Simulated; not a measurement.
System: AlH3 (R-3c).

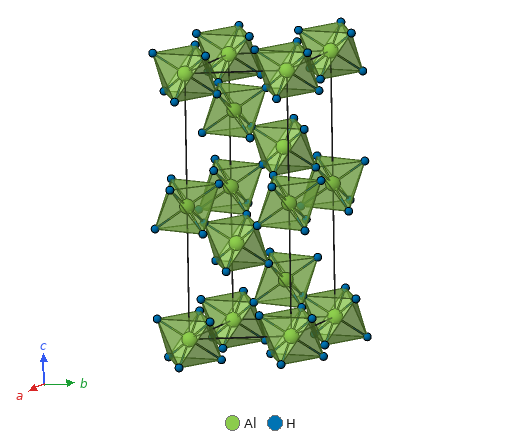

The structure (aluminium green, hydrogen blue). Some periodic images of atoms are drawn too.

```xyz
8
Lattice="2.2247 1.2844 3.9346 -2.2247 1.2844 3.9346 0.0000 -2.5688 3.9346" Properties=species:S:1:pos:R:3 pbc="T T T"
Al    0.0000    0.0000    0.0000
Al    0.0000    0.0000    5.9019
H     0.5695    1.2844    6.8855
H    -1.3971   -0.1490    6.8855
H     0.8276   -1.1354    6.8855
H    -0.5695   -1.2844    4.9182
H     1.3971    0.1490    4.9182
H    -0.8276    1.1354    4.9182
```

The cell and positions come from the Crystallography Open Database and are kept as given unless a step says otherwise. PAW set soft_2, made with PBE.

Gaps computed with an electronic-structure code without a self-energy: PBE 2.29 eV, r2SCAN 2.94 eV, HSE06 3.39 eV, PBE0 4.12 eV and DDH-PBE0 3.92 eV.

**Question.** What gap should G0W0 on PBE give (4×4×4 mesh, 433 empty bands, screening to 200 eV, default PAW files)?

About 4.45 eV: on its mesh the run moves the gap from 2.30 eV by +2.14 eV. A band edge moves to another state on the way. Among the scalar-relativistic levels given, PBE0 is nearest (−0.33 eV). Bands and cutoff are finite, so the gap is not at the basis limit. The miss can reach some tenths of an eV and take either sign; the mesh is an error of its own.

Wall times in the study that this comes from, which may hold more runs than are used here (AlH3, 8 atoms), all on 1 × NVIDIA H100 80GB HBM3 (shared by up to 3 runs) with 3 threads of AMD EPYC 7R13 (Zen 3), shared host:

| run | level | k-mesh | cutoff | empty bands | screening cutoff | frequencies | wall time |
| --- | --- | --- | --- | --- | --- | --- | --- |
| SCF and bands | PBE | 6×6×6 | 420 eV | – | – | – | 6 s |
| G0W0 | PBE | 4×4×4 | 420 eV | 433 | 200 eV | contour deformation | 14 s |
| SCF and bands | HSE06 | 4×4×4 | 420 eV | – | – | – | 24 s |
| SCF and bands | r2SCAN | 6×6×6 | 500 eV | – | – | – | 9.6 s |
| SCF and bands | PBE0 | 4×4×4 | 420 eV | – | – | – | 7.8 s |
| SCF and bands | dielectric-dependent PBE0 | 4×4×4 | 420 eV | – | – | – | 20 s |

[Paths, hosts, dates, memory and timing lines, banners, echoed tables and standing remarks are left out of the program output.]

[Logs are printed without paths, hosts, clocks, repeated set-up lines and the standing remarks that a program may print on its own settings, such as how far it seeks lower states.]

[Runs of the session that timed out or met a known fault of the program may be left out.]

[Cells called generated may have been cut or substituted from an entry of the Crystallography Open Database or the Materials Project.]

[Hosts, paths, dates, database ids (printed as entryN), source tags and the programs' standing remarks are cut or masked in the printed files.]
